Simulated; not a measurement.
# Cost against accuracy in the optics of Fe

How far do the settings move the optical read-outs of Fe? The cell comes from an older database entry, whose edges can differ from later determinations, mostly by under a per cent.

Main program and level: unnamed code; DFT, PBE, plane-wave PAW, default files, scalar-relativistic, independent-particle optical response without local fields.

The database entry behind the starting cell differs from later determinations by our own check (an axis about 0.7 % long against later determinations), so it need not match the best structure at ambient conditions.

### Step 1. The structure

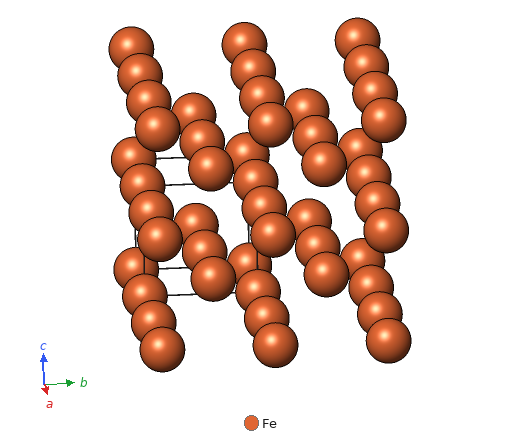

The starting structure, seen slightly off an axis (iron orange). 3×2×2 cells are drawn. This picture shows the conventional cell, with its axes. Some periodic images of atoms are drawn too.

### Step 2. Spectrum

The spectrum is a sum over vertical transitions between filled and empty bands at the fixed density, so many empty bands are needed.

Contents of input.yaml:

```yaml
crystal:
  lattice:
    - [-1.443, 1.443, 1.443]
    - [1.443, -1.443, 1.443]
    - [1.443, 1.443, -1.443]
  atoms:
    - { symbol: Fe, position: [0.0, 0.0, 0.0], spin: 3.0 }
magnetization:
  spin_polarized: true
kpoints:
  mp_grid: { grid: [14, 14, 14] }
scf:
  occupations: { method: fermi_dirac, width: 0.05 }
hamiltonian:
  xc: pbe
  pseudopotentials: { kind: paw }
output:
  optics:
    e_range: [0, 20]
    de: 0.05
    sigma: 0.1
    drude_damping: 0.05
    nscf_kmesh: { grid: [16, 16, 16] }
    bands: { spectra_wanted_up_to: 20 }
```

Started as:

```
$ dft run input.yaml --threads 4 --pin off --max-ram 8192MiB --backend cpu --events-out ev --progress --plain --runs-dir out
```

Numbers of over 12 decimals in the logs are rounded to 6 here.

The log of the run:

```text
[...]
Crystal: 1 atoms, lattice volume = 12.019 Å³
Basis set: ecut = 420 eV, 225 PW (Γ)
Bands: 14, of which v1, the nominal top of the filled ones, is band 8 counted from 1 (7 counted from 0)
[...]
Space group: Im-3m (ITA 229), of the structure as read, at distance tolerance 2.3e-5 Å
[...]
k-points: 104 of 2744
[...]
SCF 1 converged in 13 iterations: F = -4480.468527 eV  dr2 = 1.24e-14
[...]
SCF converged after 13 iterations
Magnetization: 2.2536 μB (9.1268 up, 6.8732 down)
[...]
Free energy (F): -4480.468527 eV
[...]
Fermi energy:    17.247956 eV
[...]
(head of the table of spectra)
# intraband_term = drude
# n_periodic_directions = 3
# eps1_interband_at_0(xx yy zz xy xz yz) = 131.256679 131.256679 131.256679 0.000000 0.000000 0.000000
# eps1_interband_at_0_completed(xx yy zz) = 131.361014 131.361014 131.361014
# k_sum = mesh_cells
# eps2_relative_error = 0.0016
# drude_weight_relative_error = 0.0077
# eps1_interband_at_0_relative_error = 0.0037
# f_sum_interband_n_eff(xx yy zz) = 6.852627 6.852627 6.852627
# f_sum_interband_n_eff_momentum_only(xx yy zz) = 3.920598 3.920598 3.920598
# fermi_ev = 17.264860
# fermi_mp_grid = 16 16 16
# fermi_mp_shift = 0 0 0
# occupation_method = fermi_dirac
# smearing_width_ev = 5e-2
# drude_damping_ev = 5e-2
# drude_plasma_energy_squared_ev2(xx yy zz xy xz yz) = 40.422275 40.422275 40.422275 -0.000000 -0.000000 0.000000
# drude_plasma_energy_ev(xx yy zz) = 6.357851 6.357851 6.357851
# f_sum_intraband_n_eff(xx yy zz) = 0.352343 0.352343 0.352343
# f_sum_n_eff(xx yy zz) = 7.204970 7.204970 7.204970 of n_electrons = 16.000000
```

It took 37 s on 4 threads of Intel Xeon at 2.50GHz (Skylake/Cascade Lake), shared host; peak memory 1.1 GiB.

Read-outs, printed or worked out from the files:

```
magnetization                                                : 2.254 μB
absolute magnetization                                       : 2.378 μB
site moments                                                 : 2.306 μB
main peak of the optical conductivity above 1 eV, first axis : 2.874 eV
Drude plasma energy, first axis                              : 6.358 eV
bands summed                                                 : 19
spectra valid up to                                          : 32.01 eV
program's estimate of the k-sum error in Im epsilon          : 0.16 %
electrons in the f-sum                                       : 7.205
```

The Im ε, any direction has structure finer than the step of the table below, so its rows give means over 1 eV, whole bins alone (the curve runs from 0.3 to 20 eV). Peaks (eV: height): 2.5: 27.3, 6.2: 7.51.

Im ε, any direction against photon energy; means over each step:

```
photon energy (eV)  Im ε, any direction
                 1                 38.2
                 2                 24.2
                 3                 23.2
                 4                 7.33
                 5                 4.95
                 6                 4.64
                 7                 3.65
                 8                 1.92
                 9                 2.85
                10                 2.93
                11                 2.34
                12                 2.32
                13                 1.97
                14                 1.63
                15                 1.37
                16                 1.20
                17                 1.13
                18                 1.24
                19                 1.40
```

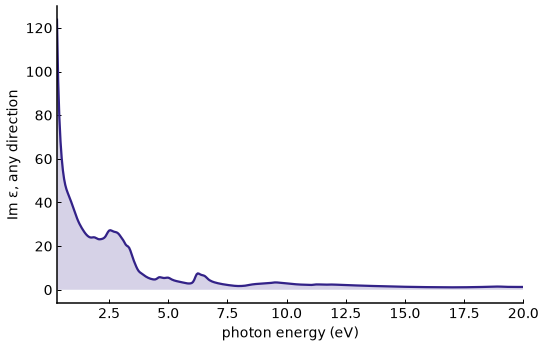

Im ε, any direction against photon energy.

### Step 3. Functional LDA

Another local or semilocal functional on the same cell shows how much of the result is the choice of functional.

This step: DFT, LDA, plane-wave PAW, default files, scalar-relativistic, independent-particle optical response without local fields.

input.yaml, as its differences from that of step 2:

```diff
@@ -14,3 +14,3 @@
 hamiltonian:
-  xc: pbe
+  xc: lda
   pseudopotentials: { kind: paw }
```

The log of the run:

```text
[...]
Crystal: 1 atoms, lattice volume = 12.019 Å³
Basis set: ecut = 420 eV, 225 PW (Γ)
Bands: 14, of which v1, the nominal top of the filled ones, is band 8 counted from 1 (7 counted from 0)
[...]
k-points: 104 of 2744
[...]
SCF 1 converged in 12 iterations: F = -4419.799226 eV  dr2 = 9.77e-16
[...]
SCF converged after 12 iterations
Magnetization: 2.2317 μB (9.1159 up, 6.8841 down)
[...]
Free energy (F): -4419.799226 eV
[...]
Fermi energy:    16.880495 eV
[...]
(head of the table of spectra)
# intraband_term = drude
# n_periodic_directions = 3
[...]
# eps1_interband_at_0_completed(xx yy zz) = 132.045026 132.045026 132.045026
# k_sum = mesh_cells
# eps2_relative_error = 0.0015
# drude_weight_relative_error = 0.0091
# eps1_interband_at_0_relative_error = 0.0037
# f_sum_interband_n_eff(xx yy zz) = 6.845754 6.845754 6.845754
# f_sum_interband_n_eff_momentum_only(xx yy zz) = 3.937510 3.937510 3.937510
# fermi_ev = 16.902410
# fermi_mp_grid = 16 16 16
# fermi_mp_shift = 0 0 0
# occupation_method = fermi_dirac
# smearing_width_ev = 5e-2
# drude_damping_ev = 5e-2
[...]
# drude_plasma_energy_ev(xx yy zz) = 6.414008 6.414008 6.414008
# f_sum_intraband_n_eff(xx yy zz) = 0.358594 0.358594 0.358594
# f_sum_n_eff(xx yy zz) = 7.204348 7.204348 7.204348 of n_electrons = 16.000000
```

Wall time 38 s (4 threads); peak memory 1.1 GiB.

This step gave:

* magnetization: 2.232 μB
* absolute magnetization: 2.298 μB
* site moments: 2.249 μB
* main peak of the optical conductivity above 1 eV, first axis: 2.705 eV
* Drude plasma energy, first axis: 6.414 eV
* spectra valid up to: 31.71 eV
* program's estimate of the k-sum error in Im epsilon: 0.15 %
* electrons in the f-sum: 7.204

The Im ε has structure finer than the step of the table below, so its rows give means over 2 eV, whole bins alone (the curve runs from 0.3 to 20 eV). Peaks (eV: height): base run 2.5: 27.3, 6.2: 7.51; functional LDA 6.0: 7.16.

The runs together. Im ε against photon energy; means over each step:

```
photon energy (eV)  base run  functional LDA
                 2      26.4            28.5
                 4      10.1            8.91
                 6      4.57            4.75
                 8      2.29            2.22
                10      2.80            2.72
                12      2.27            2.24
                14      1.64            1.61
                16      1.21            1.19
                18      1.26            1.24
```

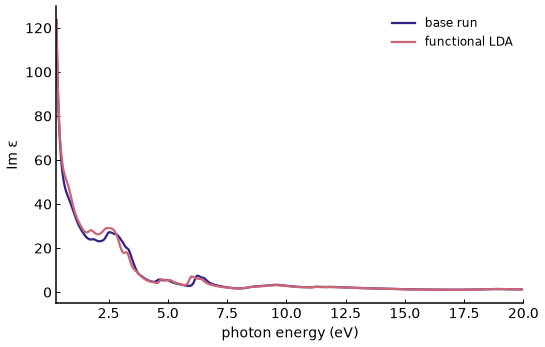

Im ε against photon energy.

The conductivity's main peak above 1 eV goes from 2.87 to 2.71 eV and the Drude plasma energy along the first axis goes from 6.36 to 6.41 eV, at about the same cost.

### Step 4. Functional r2SCAN

r2SCAN is a meta-GGA; through the kinetic-energy density it tends to open gaps somewhat over a GGA.

This step: DFT, r2SCAN, plane-wave PAW, default files, scalar-relativistic, independent-particle optical response without local fields.

input.yaml, as its differences from that of step 3:

```diff
@@ -14,3 +14,3 @@
 hamiltonian:
-  xc: lda
+  xc: r2scan
   pseudopotentials: { kind: paw }
```

The log of the run:

```text
[...]
Crystal: 1 atoms, lattice volume = 12.019 Å³
Basis set: ecut = 500 eV, 321 PW (Γ), exchange–correlation on 80×80×80 points (64 copies of the dense FFT grid, shifted against one another)
Bands: 14, of which v1, the nominal top of the filled ones, is band 8 counted from 1 (7 counted from 0)
[...]
k-points: 104 of 2744
[...]
SCF 1 converged in 19 iterations: F = -4485.890516 eV  dr2 = 5.19e-13
[...]
SCF converged after 19 iterations
Magnetization: 2.6869 μB (9.3435 up, 6.6565 down)
[...]
Free energy (F): -4485.890516 eV
[...]
Fermi energy:    17.320576 eV
[...]
(head of the table of spectra)
# intraband_term = drude
# n_periodic_directions = 3
[...]
# eps1_interband_at_0_completed(xx yy zz) = 45.689394 45.689394 45.689394
# k_sum = mesh_cells
# eps2_relative_error = 0.0016
# drude_weight_relative_error = 0.0021
# eps1_interband_at_0_relative_error = 0.0042
# f_sum_interband_n_eff(xx yy zz) = 7.067785 7.067785 7.067785
# f_sum_interband_n_eff_momentum_only(xx yy zz) = 3.608794 3.608794 3.608794
# fermi_ev = 17.327838
# fermi_mp_grid = 16 16 16
# fermi_mp_shift = 0 0 0
# occupation_method = fermi_dirac
# smearing_width_ev = 5e-2
# drude_damping_ev = 5e-2
[...]
# drude_plasma_energy_ev(xx yy zz) = 7.044388 7.044388 7.044388
# f_sum_intraband_n_eff(xx yy zz) = 0.432545 0.432545 0.432545
# f_sum_n_eff(xx yy zz) = 7.500330 7.500330 7.500330 of n_electrons = 16.000000
```

Elapsed: 61 s, on 4 threads; peak memory 1.1 GiB; 2.8 min of CPU time.

Read-outs, printed or worked out from the files:

```
magnetization                                                : 2.687 μB
absolute magnetization                                       : 3.018 μB
site moments                                                 : 2.844 μB
main peak of the optical conductivity above 1 eV, first axis : 3.658 eV
Drude plasma energy, first axis                              : 7.044 eV
spectra valid up to                                          : 33.73 eV
program's estimate of the k-sum error in Im epsilon          : 0.16 %
electrons in the f-sum                                       : 7.500
```

The Im ε has structure finer than the step of the table below, so its rows give means over 1 eV, whole bins alone (the curve runs from 0.3 to 20 eV). Peaks (eV: height): base run 2.5: 27.3, 6.2: 7.51; functional r2SCAN 1.8: 17.7, 3.6: 19.9, 7.4: 6.41.

The runs together. Table of Im ε by photon energy; means over each step:

```
photon energy (eV)  base run  functional r2SCAN
                 1      38.2               12.7
                 2      24.2               16.8
                 3      23.2               15.7
                 4      7.33               15.5
                 5      4.95               5.44
                 6      4.64               3.02
                 7      3.65               3.16
                 8      1.92               3.94
                 9      2.85               2.05
                10      2.93               3.49
                11      2.34               2.92
                12      2.32               2.48
                13      1.97               2.38
                14      1.63               1.93
                15      1.37               1.62
                16      1.20               1.37
                17      1.13               1.19
                18      1.24               1.11
                19      1.40               1.18
```

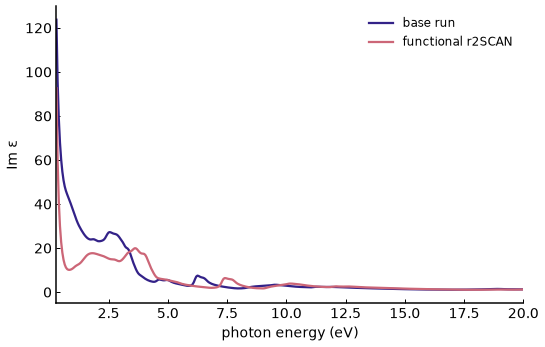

Im ε, plotted against photon energy.

The conductivity's main peak above 1 eV goes from 2.87 to 3.66 eV and the Drude plasma energy along the first axis goes from 6.36 to 7.04 eV, at 1.6 times the base run's time.

### Step 5. The ladder

Times are for 4 threads of Intel Xeon at 2.50GHz (Skylake/Cascade Lake), shared host. The series side by side:

```
no.                run  main peak of the optical conductivity above 1 eV, first axis (eV)  Drude plasma energy, first axis (eV)  time  memory (GiB)
  1           spectrum                                                              2.874                                 6.358  37 s           1.1
  2     functional LDA                                                              2.705                                 6.414  38 s           1.1
  3  functional r2SCAN                                                              3.658                                 7.044  61 s           1.1
```

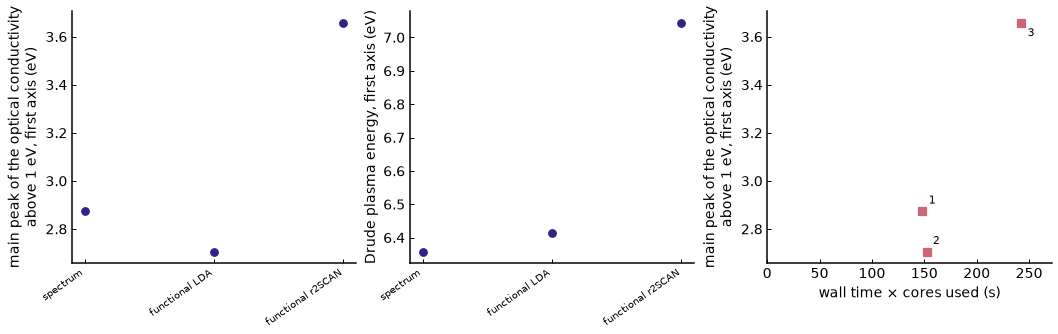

The series as plots; the last panel sets the first result against cost, with the runs numbered as in the table.

### Step 6. Outcome

* main peak of the optical conductivity above 1 eV, first axis: 2.87 eV
* Drude plasma energy, first axis: 6.36 eV

**Reading.** The Drude plasma energy along the first axis moves most in “functional r2SCAN” (+11 %). It changes by under 1 % in “functional LDA”. Along x the bare Drude plasma energy is 6.4 eV; Re ε first rises through zero at 2.15 eV, far lower, because interband transitions screen the carriers. Im ε is 23 there, so the loss peak at that energy is weak. In the base run ε includes the program's bounded estimate of what the bands above those summed add. The carriers' damping of 0.05 eV is typed, not computed; at 0.8 eV the carriers give 9 % of Im ε along the first axis; the rest comes from the sum over bands, which at low energy also holds close bands and the noise of the mesh. The magnetic state comes from one start and need not be the lowest. The Fermi-Dirac width of 0.05 eV acts as an electron temperature of 580 K in the carriers' term.

[Logs are printed without paths, hosts, clocks, repeated set-up lines and the standing remarks that a program may print on its own settings, such as how far it seeks lower states.]

[Hosts, paths, dates, database ids (printed as entryN), source tags and the programs' standing remarks are cut or masked in the printed files.]
